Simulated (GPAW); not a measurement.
ZnWO4 (P2/c), treated twice.

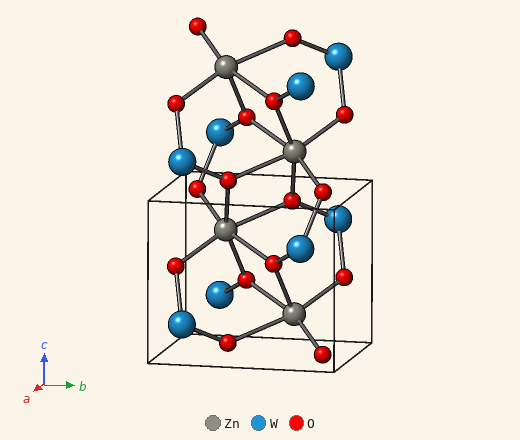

The structure (zinc grey, tungsten blue, oxygen red). 1×1×2 cells are drawn. Some periodic images of atoms are drawn too.

```xyz
12
Lattice="4.6986 0.0000 0.0000 0.0000 5.7293 0.0000 -0.0530 0.0000 4.9364" Properties=species:S:1:pos:R:3 pbc="T T T"
Zn    2.3361    3.9188    1.2341
Zn    2.3096    1.8105    3.7023
W    -0.0132    1.0461    1.2341
W    -0.0397    4.6832    3.7023
O     0.9695    0.6021    4.6220
O     3.6496    0.6021    2.7827
O     3.6761    5.1272    0.3144
O     0.9960    5.1272    2.1538
O     1.1840    2.1640    1.9726
O     3.4881    2.1640    0.4956
O     3.4616    3.5653    2.9638
O     1.1575    3.5653    4.4408
```

The cell and positions come from the Crystallography Open Database and are kept as given unless a step says otherwise. Spin-orbit coupling is left out unless a run names it.

The first (GPAW, G0W0 on LDA, PAW, 4×2×4 mesh, 140 bands, screening to 60 eV, Godby-Needs plasmon pole) moved the gap on the mesh from 2.84 eV to 4.90 eV.

Q: What gap does the second give (GPAW, G0W0 on LDA, PAW, 4×2×4 mesh, 140 bands, screening to 60 eV, full frequency, Hilbert transform)?

4.85 eV, that is −0.05 eV from the first. These two treatments agree here; that need not hold for other pole counts or grids.

These stock PAW sets were not made for GW; the filled d or f shell of W lies in the frozen core, which bears on start and correction.

In the G0W0 run levels were corrected at 2 k points alone, so a gap called «on the mesh» is the least over those, and an edge elsewhere would be missed.

Wall times in the study that this comes from, which may hold more runs than are used here (GPAW, LDA, ZnWO4, 12 atoms, cutoff 600 eV), all on 4 MPI ranks of Arm Neoverse V2, shared host:

| run | k-mesh | bands | screening cutoff | frequencies | wall time |
| --- | --- | --- | --- | --- | --- |
| SCF | 6×4×6 | – | – | – | 2.4 min |
| states at fixed density | 4×2×4 | 311 | – | – | 5.8 min |
| G0W0 | 4×2×4 | 140 | 60 eV | plasmon pole | 4.3 min |
| G0W0 | 4×2×4 | 140 | 60 eV | full frequency | 5.7 min |

Each time is that of one step. Some steps read the files of earlier runs, which need not all be listed here.

[Paths, hosts, dates, memory and timing lines, banners, echoed tables and standing remarks are left out of the program output.]

[Logs are printed without paths, hosts, clocks, repeated set-up lines and the standing remarks that a program may print on its own settings, such as how far it seeks lower states.]

[Runs of the session that timed out or met a known fault of the program may be left out.]

[Hosts, paths, dates, database ids (printed as entryN), source tags and the programs' standing remarks are cut or masked in the printed files.]
